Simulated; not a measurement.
**SnH2 (triplet): one geometry, many settings at a displaced geometry (v1)**

What do other methods and options give for SnH2 (triplet) at this geometry, and how long do they take?

The runs use an electronic-structure code, Gaussian basis; the settings change from run to run.

23 further runs of the same task are left out: 7 that didn't finish, 16 set aside as unsound or not needed. Runs told in other sessions of the task aren't counted.

## (1) What is computed

The geometry is a PBE0/def2-TZVP stationary point (not a proven minimum) with its atoms shifted at random (size 0.040 Å). No spin-orbit coupling is included. Elements past krypton take def2 core potentials.

3 atoms, charge 0, spin multiplicity 3.

Atoms are counted from 1 here; the program's logs count them from 0.

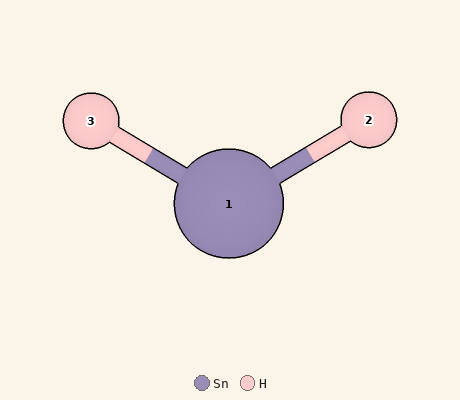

The structure; tin purple, hydrogen pink; atoms are numbered from 1 in the order of the file.

## (2) CCSDT/def2-SVP

Input file in.yaml:

```yaml
crystal:
  periodic: [false, false, false]
  atoms:
    - {symbol: Sn, position_ang: [-0.000387, -0.014617, 0.000542]}
    - {symbol: H, position_ang: [-0.001220, 0.831085, -1.493364]}
    - {symbol: H, position_ang: [0.046744, 0.890395, 1.429529]}
basis:
  gaussian: {orbitals: def2-SVP}
magnetization: {spin_polarized: false, initial_magnetization: 2}
hamiltonian: {xc: {name: B3LYP}}
correlation: {method: ccsdt, electrons: outside_noble_gas}
scf: {lower_state_search: off}
```

On the command line:

```
> dft run in.yaml --threads 1 --pin off --events-out ev --progress --plain --max-ram 2393MiB
```

Log, shortened:

```text
Functional definition: B3LYP
  name "B3LYP"
  cite "Stephens, Devlin, Chabalowski & Frisch, J. Phys. Chem. 98, 11623 (1994) doi:10.1021/j100096a001"
  cite "Becke, Phys. Rev. A 38, 3098 (1988) doi:10.1103/PhysRevA.38.3098"
  cite "Lee, Yang & Parr, Phys. Rev. B 37, 785 (1988) doi:10.1103/PhysRevB.37.785"
  cite "Vosko, Wilk & Nusair, Can. J. Phys. 58, 1200 (1980) doi:10.1139/p80-159"
[...]
765 factors; integrals over basis functions are off by at most 1.4e-7 eV
[...]
mean field -5863.50098373 eV, -215.4796867284 hartree, gradient 1.6e-6 eV, S^2 2.000000; 0 other end points of the search recorded, 0 dependent functions left out
9 core orbitals not correlated: weight in the atoms' cores, before any rotation towards them, 0.998 or more for the frozen orbitals, at most 0.001 for the correlated occupied ones
reference -5834.96006990 eV, -214.4308274910 hartree; 4, 2 occupied and 23, 25 virtual orbitals, 765 factors
second order -1.84187879 eV of doubles, -0.20464161 eV of singles
cycle   1  -2.39698412 eV  change   -3.5e-1 eV  update   5.2e-2
[...]
cycle  14  -2.59970529 eV  change    1.9e-7 eV  update   1.5e-7
Total energy: -5837.55977519 eV, -214.5263648982 hartree
Checks for a lower state left out: stability, starts, cluster_reference, orbital_swaps, neighbouring_geometries, increment
```

Run time: 2.5 s. Hardware: 1 thread of Arm Neoverse V1, shared host.

From the report: correlation -2.5997 eV; T1 0.032; largest double amplitude 0.06. The orbitals are Kohn-Sham ones, so correlation energy and T1 don't compare with those on Hartree-Fock orbitals.

## (3) CASCI(6,7)/def2-SVP

in.yaml: that of step 2 with these lines changed.

```diff
@@ -9,4 +9,2 @@
 magnetization: {spin_polarized: false, initial_magnetization: 2}
-hamiltonian: {xc: {name: B3LYP}}
-correlation: {method: ccsdt, electrons: outside_noble_gas}
-scf: {lower_state_search: off}
+correlation: {active_space: {window: {electrons: 6, orbitals: 7}, fixed_orbitals: true}}
```

Same command.

Log:

```text
Functional definition: HF
  name "HF"
  cite "Fock, Z. Phys. 61, 126 (1930) doi:10.1007/BF01340294"
  parent pbe
  exchange = exact_x
  correlation = 0
444 factors; integrals over basis functions are off by at most 5.0e-4 eV
mean field evaluation 1: about -5834.7798 eV, gradient 6.7e0 eV
mean field evaluation 2: about -5834.7843 eV, gradient 6.7e0 eV
mean field evaluation 4: about -5835.3179 eV, gradient 8.8e-1 eV
mean field evaluation 8: about -5835.3253 eV, gradient 1.9e-3 eV
mean field -5835.32526785 eV, -214.4442482680 hartree, gradient 5.0e-7 eV, S^2 2.000000; 0 other end points of the search recorded, 0 dependent functions left out
reference -5835.32526785 eV, -214.4442482680 hartree; 13, 11 occupied and 23, 25 virtual orbitals, 444 factors
state -5835.63371739 eV, -214.4555835794 hartree
Total energy: -5835.63371739 eV, -214.4555835794 hartree
```

Wall time 0.36 s (1 thread of Arm Neoverse V1, shared host).

From the report: 600 determinants; active occupations 1.99, 1.98, 1.00, 1.00, 0.01, 0.01, 0.00.

## (4) MP2 on ROHF/def2-TZVP

in.yaml: that of step 3 with these lines changed.

```diff
@@ -7,4 +7,7 @@
 basis:
-  gaussian: {orbitals: def2-SVP}
+  gaussian: {orbitals: def2-TZVP}
 magnetization: {spin_polarized: false, initial_magnetization: 2}
-correlation: {active_space: {window: {electrons: 6, orbitals: 7}, fixed_orbitals: true}}
+correlation: {method: mp2, electrons: outside_noble_gas}
+accuracy: high
+scf: {lower_state_search: off}
+output: {forces: true}
```

Same command.

Log, shortened:

```text
Functional definition: HF
  name "HF"
  cite "Fock, Z. Phys. 61, 126 (1930) doi:10.1007/BF01340294"
  parent pbe
[...]
1154 factors; integrals over basis functions are off by at most 3.0e-9 eV
[...]
mean field -5835.52893994 eV, -214.4517330793 hartree, gradient 2.0e-8 eV, S^2 2.000000; 0 other end points of the search recorded, 0 dependent functions left out
9 core orbitals not correlated: weight in the atoms' cores, before any rotation towards them, 0.999 or more for the frozen orbitals, at most 0.001 for the correlated occupied ones
reference -5835.52893994 eV, -214.4517330793 hartree; 4, 2 occupied and 49, 51 virtual orbitals, 1154 factors
second order -2.00595982 eV of doubles, -0.02748074 eV of singles
[...]
Total energy: -5837.56238050 eV, -214.5264606416 hartree
Atom 0 at    -0.000387    -0.014617     0.000542 Å, force    -0.006570    -0.062348    -0.307933 eV/Å
Atom 1 at    -0.001220     0.831085    -1.493364 Å, force    -0.000565    -0.063394     0.072418 eV/Å
Atom 2 at     0.046744     0.890395     1.429529 Å, force     0.007135     0.125742     0.235515 eV/Å
Dipole moment:    -0.001553    -0.062606     0.008815 e Å
Checks for a lower state left out: starts, cluster_reference, orbital_swaps, neighbouring_geometries, increment
```

Wall time 3.3 s (1 thread of Arm Neoverse V1, shared host).

## (5) MP2 on UHF/def2-TZVP

Input file in.yaml:

```yaml
crystal:
  periodic: [false, false, false]
  atoms:
    - {symbol: Sn, position_ang: [-0.000387, -0.014617, 0.000542]}
    - {symbol: H, position_ang: [-0.001220, 0.831085, -1.493364]}
    - {symbol: H, position_ang: [0.046744, 0.890395, 1.429529]}
basis:
  gaussian: {orbitals: def2-TZVP}
magnetization: {spin_polarized: true, initial_magnetization: 2}
hamiltonian: {pseudopotentials: {relativity: none}}
correlation: {method: mp2, electrons: outside_noble_gas}
scf: {lower_state_search: full}
```

The command is unchanged.

Log:

```text
Functional definition: HF
  name "HF"
  cite "Fock, Z. Phys. 61, 126 (1930) doi:10.1007/BF01340294"
  parent pbe
  exchange = exact_x
  correlation = 0
582 factors; integrals over basis functions are off by at most 5.4e-4 eV
mean field evaluation 1: about -5834.9494 eV, gradient 6.5e0 eV
mean field evaluation 2: about -5834.9530 eV, gradient 6.5e0 eV
mean field evaluation 4: about -5835.5692 eV, gradient 1.3e0 eV
mean field evaluation 8: about -5835.5981 eV, gradient 4.4e-3 eV
mean field evaluation 16: about -5818.1762 eV, gradient 2.0e1 eV
mean field evaluation 32: about -5801.2096 eV, gradient 2.6e1 eV
mean field -5835.59805650 eV, -214.4542730659 hartree, gradient 1.7e-6 eV, S^2 2.005961; 2 other end points of the search recorded, 0 dependent functions left out
9 core orbitals not correlated: weight in the atoms' cores, before any rotation towards them, 0.998 or more for the frozen orbitals, at most 0.001 for the correlated occupied ones
reference -5835.59805650 eV, -214.4542730659 hartree; 4, 2 occupied and 49, 51 virtual orbitals, 582 factors
second order -1.98878987 eV of doubles, -0.00000000 eV of singles
Total energy: -5837.58684637 eV, -214.5273597457 hartree
```

Run time: 1.2 s. Hardware: 1 thread of Arm Neoverse V1, shared host.

From the report: ⟨S²⟩ of the determinant 2.006 (pure triplet: 2.00).

## (6) HF (UHF)/def2-mTZVP

Input file in.yaml:

```yaml
crystal:
  periodic: [false, false, false]
  atoms:
    - {symbol: Sn, position_ang: [-0.000387, -0.014617, 0.000542]}
    - {symbol: H, position_ang: [-0.001220, 0.831085, -1.493364]}
    - {symbol: H, position_ang: [0.046744, 0.890395, 1.429529]}
basis:
  gaussian: {orbitals: def2-mTZVP}
magnetization: {spin_polarized: true, initial_magnetization: 2}
hamiltonian: {xc: hf}
output: {orbitals: {seedname: orbitals}}
```

Launched as before.

Log:

```text
Functional definition: HF
  name "HF"
  cite "Fock, Z. Phys. 61, 126 (1930) doi:10.1007/BF01340294"
  parent pbe
  exchange = exact_x
  correlation = 0
504 factors; integrals over basis functions are off by at most 2.4e-4 eV
mean field evaluation 1: about -5834.7546 eV, gradient 5.9e0 eV
mean field evaluation 2: about -5834.7893 eV, gradient 5.9e0 eV
mean field evaluation 4: about -5835.3800 eV, gradient 1.0e0 eV
mean field evaluation 8: about -5835.4016 eV, gradient 1.0e-1 eV
mean field -5835.40211181 eV, -214.4470722316 hartree, gradient 2.1e-5 eV, S^2 2.004913; 0 other end points of the search recorded, 0 dependent functions left out
reference -5835.40211181 eV, -214.4470722316 hartree; 13, 11 occupied and 29, 31 virtual orbitals, 504 factors
Total energy: -5835.40211181 eV, -214.4470722316 hartree
```

It took 1.1 s on 1 thread of Arm Neoverse V1, shared host.

From the report: ⟨S²⟩ of the determinant 2.005 (pure triplet: 2.00).

## (7) CCSD on ROHF/def2-TZVP

Input file in.yaml:

```yaml
crystal:
  periodic: [false, false, false]
  atoms:
    - {symbol: Sn, position_ang: [-0.000387, -0.014617, 0.000542]}
    - {symbol: H, position_ang: [-0.001220, 0.831085, -1.493364]}
    - {symbol: H, position_ang: [0.046744, 0.890395, 1.429529]}
basis:
  gaussian: {orbitals: def2-TZVP}
magnetization: {spin_polarized: false, initial_magnetization: 2}
correlation: {method: ccsd, electrons: outside_noble_gas}
output: {forces: true}
```

The command is unchanged.

Log, shortened:

```text
Functional definition: HF
  name "HF"
  cite "Fock, Z. Phys. 61, 126 (1930) doi:10.1007/BF01340294"
  parent pbe
[...]
582 factors; integrals over basis functions are off by at most 5.4e-4 eV
[...]
mean field -5835.52893351 eV, -214.4517328429 hartree, gradient 6.5e-6 eV, S^2 2.000000; 0 other end points of the search recorded, 0 dependent functions left out
9 core orbitals not correlated: weight in the atoms' cores, before any rotation towards them, 0.999 or more for the frozen orbitals, at most 0.001 for the correlated occupied ones
reference -5835.52893351 eV, -214.4517328429 hartree; 4, 2 occupied and 49, 51 virtual orbitals, 582 factors
second order -2.00594680 eV of doubles, -0.02748075 eV of singles
cycle   1  -2.41732029 eV  change   -3.8e-1 eV  update   5.4e-2
[...]
cycle  11  -2.59239164 eV  change   -5.2e-7 eV  update   1.7e-6
[...]
Total energy: -5838.12132515 eV, -214.5470014787 hartree
Atom 0 at    -0.000387    -0.014617     0.000542 Å, force    -0.010465    -0.211701    -0.298984 eV/Å
Atom 1 at    -0.001220     0.831085    -1.493364 Å, force    -0.000654     0.009752    -0.057837 eV/Å
Atom 2 at     0.046744     0.890395     1.429529 Å, force     0.011119     0.201949     0.356821 eV/Å
Dipole moment:    -0.001328    -0.053915     0.008133 e Å
```

Run time: 5 s. Hardware: 1 thread of Arm Neoverse V1, shared host.

From the report: correlation -2.5924 eV; T1 0.022; largest double amplitude 0.04.

## (8) BCCD(T) on ROHF/def2-mTZVP

in.yaml: that of step 7 with these lines changed.

```diff
@@ -7,5 +7,6 @@
 basis:
-  gaussian: {orbitals: def2-TZVP}
+  gaussian: {orbitals: def2-mTZVP}
 magnetization: {spin_polarized: false, initial_magnetization: 2}
-correlation: {method: ccsd, electrons: outside_noble_gas}
+correlation: {method: bccd_t, electrons: valence}
+accuracy: high
 output: {forces: true}
```

Launched as before.

Log, shortened:

```text
Functional definition: HF
  name "HF"
  cite "Fock, Z. Phys. 61, 126 (1930) doi:10.1007/BF01340294"
  parent pbe
[...]
866 factors; integrals over basis functions are off by at most 3.4e-9 eV
[...]
mean field -5835.34237312 eV, -214.4448768749 hartree, gradient 1.4e-8 eV, S^2 2.000000; 0 other end points of the search recorded, 0 dependent functions left out
[...]
4 core orbitals not correlated: weight in the atoms' cores, before any rotation towards them, 1.000 or more for the frozen orbitals, at most 0.000 for the correlated occupied ones
reference -5835.34237312 eV, -214.4448768749 hartree; 9, 7 occupied and 29, 31 virtual orbitals, 866 factors
second order -3.03938668 eV of doubles, -0.04101714 eV of singles
cycle   1  -3.39575212 eV  change   -3.1e-1 eV  update   6.4e-2
[...]
cycle  21  -3.61089018 eV  change   4.4e-10 eV  update   1.9e-9
perturbative correction -0.10773693 eV, -0.0039592593 hartree
[...]
Total energy: -5839.06100023 eV, -214.5815339006 hartree
Atom 0 at    -0.000387    -0.014617     0.000542 Å, force    -0.013363    -0.326948    -0.285233 eV/Å
Atom 1 at    -0.001220     0.831085    -1.493364 Å, force    -0.001286     0.067546    -0.196198 eV/Å
Atom 2 at     0.046744     0.890395     1.429529 Å, force     0.014649     0.259402     0.481431 eV/Å
Dipole moment:    -0.000915    -0.038212     0.007455 e Å
```

Wall time 17 s (1 thread of Arm Neoverse V1, shared host); peak memory 0.3 GiB.

From the report: correlation -3.7186 eV; largest double amplitude 0.05.

## (9) CCSDT(Q)/B on ROHF/def2-mTZVP

in.yaml: that of step 8 with these lines changed.

```diff
@@ -9,4 +9,3 @@
 magnetization: {spin_polarized: false, initial_magnetization: 2}
-correlation: {method: bccd_t, electrons: valence}
-accuracy: high
+correlation: {method: ccsdt_q_b, electrons: outside_noble_gas}
 output: {forces: true}
```

Launched as before.

Log, shortened:

```text
Functional definition: HF
  name "HF"
  cite "Fock, Z. Phys. 61, 126 (1930) doi:10.1007/BF01340294"
  parent pbe
[...]
857 factors; integrals over basis functions are off by at most 1.5e-7 eV
[...]
mean field -5835.34237312 eV, -214.4448768750 hartree, gradient 3.0e-6 eV, S^2 2.000000; 0 other end points of the search recorded, 0 dependent functions left out
[...]
9 core orbitals not correlated: weight in the atoms' cores, before any rotation towards them, 0.999 or more for the frozen orbitals, at most 0.001 for the correlated occupied ones
reference -5835.34237312 eV, -214.4448768750 hartree; 4, 2 occupied and 29, 31 virtual orbitals, 857 factors
second order -1.45308241 eV of doubles, -0.02449682 eV of singles
cycle   1  -1.81852283 eV  change   -3.4e-1 eV  update   6.1e-2
[...]
cycle  14  -2.08293307 eV  change    1.8e-7 eV  update   3.2e-7
perturbative correction -0.00068980 eV, -0.0000253497 hartree
[...]
Total energy: -5837.42599599 eV, -214.5214486031 hartree
Atom 0 at    -0.000387    -0.014617     0.000542 Å, force    -0.017177    -0.466967    -0.287048 eV/Å
Atom 1 at    -0.001220     0.831085    -1.493364 Å, force    -0.001158     0.133327    -0.300267 eV/Å
Atom 2 at     0.046744     0.890395     1.429529 Å, force     0.018335     0.333640     0.587315 eV/Å
Dipole moment:    -0.000994    -0.041251     0.007612 e Å
```

It took 33 s on 1 thread of Arm Neoverse V1, shared host; peak memory 0.51 GiB.

From the report: correlation -2.0836 eV; T1 0.024; largest double amplitude 0.05.

## (10) NEVPT2(2,4)/def2-SVPD

in.yaml: that of step 9 with these lines changed.

```diff
@@ -7,5 +7,5 @@
 basis:
-  gaussian: {orbitals: def2-mTZVP}
+  gaussian: {orbitals: def2-SVPD}
 magnetization: {spin_polarized: false, initial_magnetization: 2}
-correlation: {method: ccsdt_q_b, electrons: outside_noble_gas}
+correlation: {method: sc_nevpt2, electrons: outside_noble_gas, active_space: {window: {electrons: 2, orbitals: 4}, states: [{multiplicity: 3, weights: [0.5, 1, 1, 0.5]}], root: 3}}
 output: {forces: true}
```

Same command.

Log, shortened:

```text
Functional definition: HF
  name "HF"
  cite "Fock, Z. Phys. 61, 126 (1930) doi:10.1007/BF01340294"
  parent pbe
[...]
991 factors; integrals over basis functions are off by at most 1.1e-7 eV
[...]
mean field -5835.33833023 eV, -214.4447283014 hartree, gradient 1.8e-6 eV, S^2 2.000000; 0 other end points of the search recorded, 0 dependent functions left out
reference -5835.33833023 eV, -214.4447283014 hartree; 13, 11 occupied and 35, 37 virtual orbitals, 991 factors
state -5835.19853395 eV, -214.4395908829 hartree
state -5831.29483579 eV, -214.2961326216 hartree
state -5830.91341783 eV, -214.2821157702 hartree
state -5829.01946126 eV, -214.2125141500 hartree
state -5835.19853395 eV, -214.4395908829 hartree; corrected -5837.26346968 eV, -214.5154758714 hartree
state -5831.29483579 eV, -214.2961326216 hartree; corrected -5833.46106104 eV, -214.3757399312 hartree
state -5830.91341783 eV, -214.2821157702 hartree; corrected -5832.88365654 eV, -214.3545207074 hartree
state -5829.01946126 eV, -214.2125141500 hartree; corrected -5831.40068120 eV, -214.3000223688 hartree
[...]
Total energy: -5831.40068120 eV, -214.3000223688 hartree
Atom 0 at    -0.000387    -0.014617     0.000542 Å, force     0.063764     2.421646    -0.107276 eV/Å
Atom 1 at    -0.001220     0.831085    -1.493364 Å, force    -0.086899    -1.283914    -3.290447 eV/Å
Atom 2 at     0.046744     0.890395     1.429529 Å, force     0.023135    -1.137732     3.397723 eV/Å
Dipole moment:    -0.008714    -0.323563     0.002092 e Å
```

Wall time 3.2 s (1 thread of Arm Neoverse V1, shared host).

From the report: 6 determinants; active occupations (of the averaged states) 0.83, 0.50, 0.33, 0.33.

## (11) All runs side by side

```csv
level,correlated,functions,energy (eV),time
CCSDT/def2-SVP (on B3LYP orbitals),outside noble gas,36,-5837.5598,2.5 s
"CASCI(6,7)/def2-SVP",,36,-5835.6337,0.36 s
MP2 on ROHF/def2-TZVP,outside noble gas,62,-5837.5624,3.3 s
MP2 on UHF/def2-TZVP,outside noble gas,62,-5837.5868,1.2 s
HF (UHF)/def2-mTZVP,,42,-5835.4021,1.1 s
CCSD on ROHF/def2-TZVP,outside noble gas,62,-5838.1213,5 s
BCCD(T) on ROHF/def2-mTZVP,valence,42,-5839.0610,17 s
CCSDT(Q)/B on ROHF/def2-mTZVP,outside noble gas,42,-5837.4260,33 s
"NEVPT2(2,4)/def2-SVPD (excited root 3 of an average)",outside noble gas,48,-5831.4007,3.2 s
```

## (12) Summary of results

| quantity | value |
| --- | --- |
| runs | 9 |
| quickest | CASCI(6,7)/def2-SVP, 0.36 s |
| slowest | CCSDT(Q)/B on ROHF/def2-mTZVP, 33 s |

Total energies in different bases, with other cores or another treatment of relativity can't be set against each other. CCSDT(Q)/B on ROHF/def2-mTZVP took 92 times as long as CASCI(6,7)/def2-SVP; the jobs differ in more than the method.
